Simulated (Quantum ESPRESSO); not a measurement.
# Monolayer T-PtS2: surface electronic structure, part 5 of 5

How far below the vacuum do the levels of monolayer T-PtS2 lie, and where along the normal do they sit?

Quantum ESPRESSO 7.5; DFT, PBEsol, plane waves, ultrasoft GBRV pseudopotentials, scalar-relativistic (the session's first sound run).

So far, ionisation potential, upper face (eV): step 3 (planar potential and vacuum level) 6.34; step 6 (with spin–orbit coupling: planar potential) 6.28.

### Step 8. Other settings: self-consistent run

This step: DFT, PBEsol, plane waves, ultrasoft GBRV pseudopotentials, scalar-relativistic; changed: mixing_beta = 0.7, mixing_mode = "local-TF", diagonalization = "paro" (Quantum ESPRESSO 7.5).

Some settings are changed to see whether the read-outs move.

The input, scf.in:

```
&control
  calculation = 'scf'
  prefix = 'pes'
  outdir = './tmp'
  pseudo_dir = './pp'
  tprnfor = .true.
/
&system
  ibrav = 0
  nat = 3
  ntyp = 2
  ecutwfc = 40.0
  ecutrho = 200.0
  occupations = 'smearing'
  nbnd = 22
  smearing = 'fd'
  degauss = 0.00147
/
&electrons
  conv_thr = 1.8e-08
  mixing_beta = 0.7
  electron_maxstep = 120
  mixing_mode = 'local-TF'
  diagonalization = 'paro'
  mixing_ndim = 8
/
ATOMIC_SPECIES
S 32.0600 s_pbesol_v1.4.uspp.F.UPF
Pt 195.0840 pt_pbesol_v1.4.uspp.F.UPF
CELL_PARAMETERS angstrom
 3.543200190 0.000000000 0.000000000
 -1.771600100 3.068499950 0.000000000
 0.000000000 0.000000000 17.287617430
ATOMIC_POSITIONS crystal
S 0.333333330 0.666666670 0.569856050
Pt 0.000000000 0.000000000 0.500000000
S 0.666666670 0.333333330 0.430143950
K_POINTS automatic
12 12 1 0 0 0
```

Launch:

```bash
$ OMP_NUM_THREADS=1 mpirun -n 4 pw.x -nk 4 -in scf.in > scf.out
```

Log:

```text
[banner, memory and clock lines left out]
Program PWSCF v.7.5 starts

          URL

     Message from routine setup:
     using ibrav=0 with symmetry is DISCOURAGED, use correct ibrav instead

     G-vector sticks info

     bravais-lattice index     =            0
     lattice parameter (alat)  =       6.6957  a.u.
     unit-cell volume          =    1268.3922 (a.u.)^3
     number of atoms/cell      =            3
     number of atomic types    =            2
     number of electrons       =        28.00
     number of Kohn-Sham states=           22
     kinetic-energy cutoff     =      40.0000  Ry
     charge density cutoff     =     200.0000  Ry
     scf convergence threshold =      1.8E-08
     mixing beta               =       0.7000
     number of iterations used =            8  local-TF  mixing
     Exchange-correlation= SLA  PW   PSX  PSC
                           (   1   4  10   8   0   0   0)

     celldm(1)=   6.695678  celldm(2)=   0.000000  celldm(3)=   0.000000
     celldm(4)=   0.000000  celldm(5)=   0.000000  celldm(6)=   0.000000

     crystal axes: (cart. coord. in units of alat)
               a(1) = (   1.000000   0.000000   0.000000 )
               a(2) = (  -0.500000   0.866025   0.000000 )
               a(3) = (   0.000000   0.000000   4.879097 )

     reciprocal axes: (cart. coord. in units 2 pi/alat)
               b(1) = (  1.000000  0.577351 -0.000000 )
               b(2) = (  0.000000  1.154701  0.000000 )
               b(3) = (  0.000000 -0.000000  0.204956 )

     PseudoPot. # 1 for S  read from file:
     ./pp/s_pbesol_v1.4.uspp.F.UPF
     Pseudo is Ultrasoft + core correction, Zval =  6.0
     Generated by new atomic code, or converted to UPF format
     Using radial grid of  907 points,  6 beta functions with:
                l(1) =   0
                l(2) =   0
                l(3) =   1
                l(4) =   1
                l(5) =   2
                l(6) =   2
     Q(r) pseudized with  8 coefficients,  rinner =    1.300   1.300   1.300
                                                       1.300   1.300

     PseudoPot. # 2 for Pt read from file:
     ./pp/pt_pbesol_v1.4.uspp.F.UPF
     Pseudo is Ultrasoft + core correction, Zval = 16.0
     Generated by new atomic code, or converted to UPF format
     Using radial grid of  985 points,  6 beta functions with:
                l(1) =   0
                l(2) =   0
                l(3) =   1
                l(4) =   1
                l(5) =   2
                l(6) =   2
     Q(r) pseudized with  8 coefficients,  rinner =    1.300   1.300   1.300
                                                       1.300   1.300

     atomic species   valence    mass     pseudopotential
     S                 6.00    32.06000     S ( 1.00)
     Pt               16.00   195.08400     Pt( 1.00)

     12 Sym. Ops., with inversion, found

   Cartesian axes

     site n.     atom                  positions (alat units)
         1        S      tau(   1) = (  -0.0000000   0.5773500   2.7803829  )
         2        Pt     tau(   2) = (   0.0000000   0.0000000   2.4395485  )
         3        S      tau(   3) = (   0.5000000   0.2886750   2.0987141  )

     number of k points=    19  Fermi-Dirac smearing, width (Ry)=  0.0015
                       cart. coord. in units 2pi/alat
        k(    1) = (   0.0000000   0.0000000   0.0000000), wk =   0.0138889
        k(    2) = (   0.0000000   0.0962251   0.0000000), wk =   0.0833333
        k(    3) = (   0.0000000   0.1924502   0.0000000), wk =   0.0833333
        k(    4) = (   0.0000000   0.2886753   0.0000000), wk =   0.0833333
        k(    5) = (   0.0000000   0.3849004   0.0000000), wk =   0.0833333
        k(    6) = (   0.0000000   0.4811254   0.0000000), wk =   0.0833333
        k(    7) = (   0.0000000  -0.5773505   0.0000000), wk =   0.0416667
        k(    8) = (   0.0833333   0.1443376   0.0000000), wk =   0.0833333
        k(    9) = (   0.0833333   0.2405627   0.0000000), wk =   0.1666667
        k(   10) = (   0.0833333   0.3367878   0.0000000), wk =   0.1666667
        k(   11) = (   0.0833333   0.4330129   0.0000000), wk =   0.1666667
        k(   12) = (   0.0833333   0.5292380   0.0000000), wk =   0.1666667
        k(   13) = (   0.1666667   0.2886753   0.0000000), wk =   0.0833333
        k(   14) = (   0.1666667   0.3849004   0.0000000), wk =   0.1666667
        k(   15) = (   0.1666667   0.4811254   0.0000000), wk =   0.1666667
        k(   16) = (   0.1666667   0.5773505   0.0000000), wk =   0.0833333
        k(   17) = (   0.2500000   0.4330129   0.0000000), wk =   0.0833333
        k(   18) = (   0.2500000   0.5292380   0.0000000), wk =   0.1666667
        k(   19) = (   0.3333333   0.5773505   0.0000000), wk =   0.0277778

     Dense  grid:    60507 G-vectors     FFT dimensions: (  32,  32, 150)

     Smooth grid:    43457 G-vectors     FFT dimensions: (  27,  27, 135)

     Initial potential from superposition of free atoms

     starting charge      27.4999, renormalised to      28.0000

     negative rho (up, down):  1.787E-01 0.000E+00
     Starting wfcs are   20 randomized atomic wfcs +    2 random wfcs

     per-process dynamical memory:    52.7 Mb

     Self-consistent Calculation

     iteration #  1     ecut=    40.00 Ry     beta= 0.70
     ParO style diagonalization
     ethr =  1.00E-02,  avg # of iterations =  8.7

     negative rho (up, down):  1.587E-01 0.000E+00

     total energy              =    -258.34169127 Ry
     estimated scf accuracy    <       2.37076474 Ry

     iteration #  2     ecut=    40.00 Ry     beta= 0.70
     ParO style diagonalization
     ethr =  8.47E-03,  avg # of iterations =  4.1

     negative rho (up, down):  1.732E-01 0.000E+00

     total energy              =    -258.66203628 Ry
     estimated scf accuracy    <       0.02325557 Ry

     iteration #  3     ecut=    40.00 Ry     beta= 0.70
     ParO style diagonalization
     ethr =  8.31E-05,  avg # of iterations =  5.7

     negative rho (up, down):  1.837E-01 0.000E+00

     total energy              =    -258.66237593 Ry
     estimated scf accuracy    <       0.00424336 Ry

     iteration #  4     ecut=    40.00 Ry     beta= 0.70
     ParO style diagonalization
     ethr =  1.52E-05,  avg # of iterations =  5.5

     negative rho (up, down):  1.808E-01 0.000E+00

     total energy              =    -258.66240375 Ry
     estimated scf accuracy    <       0.00081132 Ry

     iteration #  5     ecut=    40.00 Ry     beta= 0.70
     ParO style diagonalization
     ethr =  2.90E-06,  avg # of iterations =  6.6

     negative rho (up, down):  1.768E-01 0.000E+00

     total energy              =    -258.66211825 Ry
     estimated scf accuracy    <       0.00035885 Ry

     iteration #  6     ecut=    40.00 Ry     beta= 0.70
     ParO style diagonalization
     ethr =  1.28E-06,  avg # of iterations =  7.5

     negative rho (up, down):  1.710E-01 0.000E+00

     total energy              =    -258.66195361 Ry
     estimated scf accuracy    <       0.00009658 Ry

     iteration #  7     ecut=    40.00 Ry     beta= 0.70
     ParO style diagonalization
     ethr =  3.45E-07,  avg # of iterations =  8.6

     negative rho (up, down):  1.686E-01 0.000E+00

     total energy              =    -258.66191208 Ry
     estimated scf accuracy    <       0.00001212 Ry

     iteration #  8     ecut=    40.00 Ry     beta= 0.70
     ParO style diagonalization
     ethr =  4.33E-08,  avg # of iterations =  9.4

     negative rho (up, down):  1.685E-01 0.000E+00

     total energy              =    -258.66191095 Ry
     estimated scf accuracy    <       0.00000119 Ry

     iteration #  9     ecut=    40.00 Ry     beta= 0.70
     ParO style diagonalization
     ethr =  4.27E-09,  avg # of iterations =  8.5

     negative rho (up, down):  1.685E-01 0.000E+00

     End of self-consistent calculation

          k = 0.0000 0.0000 0.0000 (  5393 PWs)   bands (ev):

   -54.5528 -54.5528 -54.4402 -15.8870 -13.4471  -7.4524  -7.4524  -6.9870
    -4.6503  -4.6503  -2.4005  -2.3320  -1.9310  -1.9310   1.6982   1.6982
     3.7679   4.0402   4.5816   4.6156   6.1070   6.4666

          k = 0.0000 0.0962 0.0000 (  5433 PWs)   bands (ev):

   -54.5543 -54.5532 -54.4400 -15.7958 -13.4732  -7.4371  -7.3950  -6.9072
    -4.7871  -4.7239  -2.8350  -2.1870  -1.8881  -1.7232   1.2349   1.5684
     3.9490   4.2868   4.7929   4.8782   6.1585   6.5374

          k = 0.0000 0.1925 0.0000 (  5420 PWs)   bands (ev):

   -54.5584 -54.5542 -54.4395 -15.5330 -13.5445  -7.3773  -7.2398  -6.6823
    -5.2291  -4.8731  -3.3983  -1.8866  -1.8707  -1.6565   0.4402   1.3300
     4.3765   4.6905   5.1703   5.2736   6.1574   6.7526

          k = 0.0000 0.2887 0.0000 (  5418 PWs)   bands (ev):

   -54.5640 -54.5556 -54.4388 -15.1352 -13.6405  -7.2852  -7.0440  -6.4289
    -5.8143  -4.9507  -3.7185  -2.0788  -2.0517  -1.7682   0.1547   1.2248
     4.5071   5.0064   5.2787   5.8993   6.6395   7.0094

          k = 0.0000 0.3849 0.0000 (  5420 PWs)   bands (ev):

   -54.5696 -54.5571 -54.4381 -14.6785 -13.7296  -7.4666  -6.8929  -6.4691
    -5.7157  -4.8194  -3.8221  -2.8248  -2.5575  -2.0649   0.5604   1.2958
     4.0334   5.6809   5.8763   6.1148   6.7967   7.5630

          k = 0.0000 0.4811 0.0000 (  5422 PWs)   bands (ev):

   -54.5737 -54.5581 -54.4375 -14.3033 -13.7718  -7.9884  -6.8279  -6.1559
    -5.4700  -4.4333  -3.7734  -3.4682  -3.1887  -2.5946   1.0621   1.4135
     3.8807   5.2918   6.5786   6.7200   7.5839   7.9452

          k = 0.0000-0.5774 0.0000 (  5454 PWs)   bands (ev):

   -54.5752 -54.5585 -54.4373 -14.1694 -13.7641  -8.2291  -6.8150  -5.7973
    -5.5693  -3.9309  -3.8564  -3.7740  -3.3710  -3.0497   1.2747   1.4652
     3.9066   5.0116   6.8152   7.4640   7.9509   8.0322

          k = 0.0833 0.1443 0.0000 (  5435 PWs)   bands (ev):

   -54.5570 -54.5540 -54.4397 -15.6186 -13.5219  -7.3953  -7.2918  -6.7555
    -4.9792  -4.9375  -3.2713  -1.9624  -1.8516  -1.6475   0.7254   1.2666
     4.2515   4.5747   5.1256   5.3987   6.0042   6.6624

          k = 0.0833 0.2406 0.0000 (  5415 PWs)   bands (ev):

[...]
4.7356   4.9729   5.3326   5.6901   6.3665   6.8807

          k = 0.0833 0.3368 0.0000 (  5417 PWs)   bands (ev):

[...]
4.5643   5.4343   5.6391   6.3151   6.7184   7.3440

          k = 0.0833 0.4330 0.0000 (  5414 PWs)   bands (ev):

[...]
4.1958   5.8266   6.2598   6.4729   7.2253   7.8287

          k = 0.0833 0.5292 0.0000 (  5420 PWs)   bands (ev):

[...]
4.1125   5.4511   6.8715   7.2401   7.8592   7.9178

          k = 0.1667 0.2887 0.0000 (  5401 PWs)   bands (ev):

[...]
5.2163   5.3727   5.4684   6.2850   6.6697   7.2927

          k = 0.1667 0.3849 0.0000 (  5408 PWs)   bands (ev):

[...]
4.9561   5.8396   6.0830   6.9451   7.1352   7.5626

          k = 0.1667 0.4811 0.0000 (  5418 PWs)   bands (ev):

[...]
4.7001   6.1787   6.7634   7.1410   7.6862   8.1847

          k = 0.1667 0.5774 0.0000 (  5424 PWs)   bands (ev):

   -54.5734 -54.5619 -54.4371 -14.0318 -13.7964  -7.9219  -6.9369  -5.9657
    -5.3658  -5.0715  -4.0063  -3.9463  -2.7713  -2.4251   0.7193   1.0530
     4.6463   6.1523   7.2628   7.4740   7.6415   8.3181

          k = 0.2500 0.4330 0.0000 (  5413 PWs)   bands (ev):

   -54.5710 -54.5627 -54.4373 -14.1402 -13.8222  -7.4366  -6.9697  -6.3916
    -5.4664  -5.4028  -3.8572  -3.5398  -2.9083  -1.8718   0.2971   0.9974
     5.2134   6.0275   6.8831   7.6562   7.7204   7.9524

          k = 0.2500 0.5292 0.0000 (  5414 PWs)   bands (ev):

   -54.5713 -54.5650 -54.4371 -13.9317 -13.8342  -7.5492  -6.9876  -6.5102
    -5.2672  -5.2485  -4.1046  -3.8866  -2.6795  -2.1693   0.4189   0.8575
     5.1901   6.6590   7.2763   7.6781   8.1074   8.2741

          k = 0.3333 0.5774 0.0000 (  5409 PWs)   bands (ev):

   -54.5686 -54.5686 -54.4370 -13.8465 -13.8465  -7.2152  -7.0071  -7.0071
    -5.1746  -5.1746  -4.2416  -3.9621  -2.3800  -2.3800   0.5559   0.5559
     5.3535   7.3859   7.3859   7.7385   7.7557   8.5204

     the Fermi energy is    -0.7047 ev

!    total energy              =    -258.66191108 Ry
     estimated scf accuracy    <       0.00000001 Ry
     smearing contrib. (-TS)   =       0.00000000 Ry
     internal energy E=F+TS    =    -258.66191108 Ry

     The total energy is F=E-TS. E is the sum of the following terms:
     one-electron contribution =    -965.04482110 Ry
     hartree contribution      =     485.68502880 Ry
     xc contribution           =     -73.32852290 Ry
     ewald contribution        =     294.02640413 Ry

     convergence has been achieved in   9 iterations

     negative rho (up, down):  1.685E-01 0.000E+00

     Forces acting on atoms (cartesian axes, Ry/au):

     atom    1 type  1   force =     0.00000000   -0.00000000    0.00201463
     atom    2 type  2   force =     0.00000000    0.00000000    0.00000000
     atom    3 type  1   force =     0.00000000    0.00000000   -0.00201463

     Total force =     0.002849     Total SCF correction =     0.000092

     XML data file, charge density, pseudopotentials, collected wavefunctions

                                        0.00s GPU  (     825 calls)
```

Elapsed: 25 s, on 4 MPI ranks of Intel Xeon Platinum 8488C (Sapphire Rapids), shared host; 1.7 min of CPU time.

Numbers from this step:

```yaml
free_energy: -3519.2746 eV
fermi_energy: -0.7047 eV
gap_on_the_k_mesh: 1.770 eV
```

Against step 2 (now other mixing and other solver), the free energy stays within 0.05 meV an atom. The two runs end at the same energy.

### Step 9. Other settings: planar potential

pp.x writes the bare plus Hartree potential and average.x takes its planar mean, whose flat part in the vacuum is the vacuum level.

The input, pp.in:

```
&inputpp
  prefix = 'pes'
  outdir = './tmp'
  filplot = 'v.dat'
  plot_num = 11
/
```

The input, average.in:

```
1
v.dat
1.0
400
3
3.779
```

Launch:

```bash
$ OMP_NUM_THREADS=1 pp.x -in pp.in > pp.out
$ OMP_NUM_THREADS=1 average.x < average.in > average.out
```

Log:

```text
[banner, memory and clock lines left out]
Program POST-PROC v.7.5 starts

          URL

     ./tmp/pes.save/

     IMPORTANT: XC functional enforced from input :
     Exchange-correlation= PBESOL
                           (   1   4  10   8   0   0   0)
     Any further DFT definition will be discarded
     Please, verify this is what you really want

     G-vector sticks info

     negative rho (up, down):  1.685E-01 0.000E+00

     Calling punch_plot, plot_num =  11
     Writing data to file  v.dat
     Message from routine chdens:
     namelist plot not found or invalid, exiting
```

It took 3 s on 1 MPI rank.

This step gave:

```
ionisation potential, upper face                                    : 6.342 eV
upper vacuum level less the lowest empty level (Kohn–Sham affinity) : 4.572 eV
ionisation potential, lower face                                    : 6.342 eV
```

From the valence-band maximum. The planar mean, electrostatic potential by z:

```csv
z (Å),"planar mean, electrostatic potential (eV)"
0,6.34
2,6.34
4,6.34
6,5.85
8,-9.10
10,-9.08
12,6.29
14,6.34
16,6.34
```

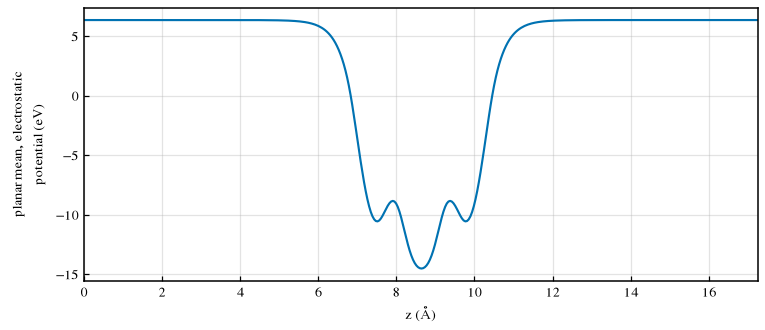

Planar mean, electrostatic potential, plotted against z.

### Step 10. Summary of results

| Item | Value |
| --- | --- |
| ionisation potential | 6.34 eV |
| electron affinity (Kohn–Sham) | 4.57 eV |

In words: The valence top of monolayer T-PtS2 lies 6.34 eV below the vacuum and the lowest empty level 4.57 eV without spin–orbit coupling (6.28 and 4.54 eV with it). The gap on the path is indirect, from a point between K and Γ to a point between Γ and M; with spin–orbit coupling it is indirect, from a point between K and Γ to a point between Γ and M, 1.73 eV. The in-plane lattice is the parent's, not this functional's own, and band edges are sensitive to such strain. The affinity uses the Kohn–Sham gap, which is too small, so the true affinity is lower and the true ionisation potential usually higher.

[Logs are printed without paths, hosts, clocks, repeated set-up lines and the standing remarks that a program may print on its own settings, such as how far it seeks lower states.]

[Hosts, paths, dates, database ids (printed as entryN), source tags and the programs' standing remarks are cut or masked in the printed files.]

[Maps of the electrostatic potential energy from the unnamed code leave out the sawtooth potential of an applied field or a dipole correction, so their vacuum need not be flat; work functions include it.]
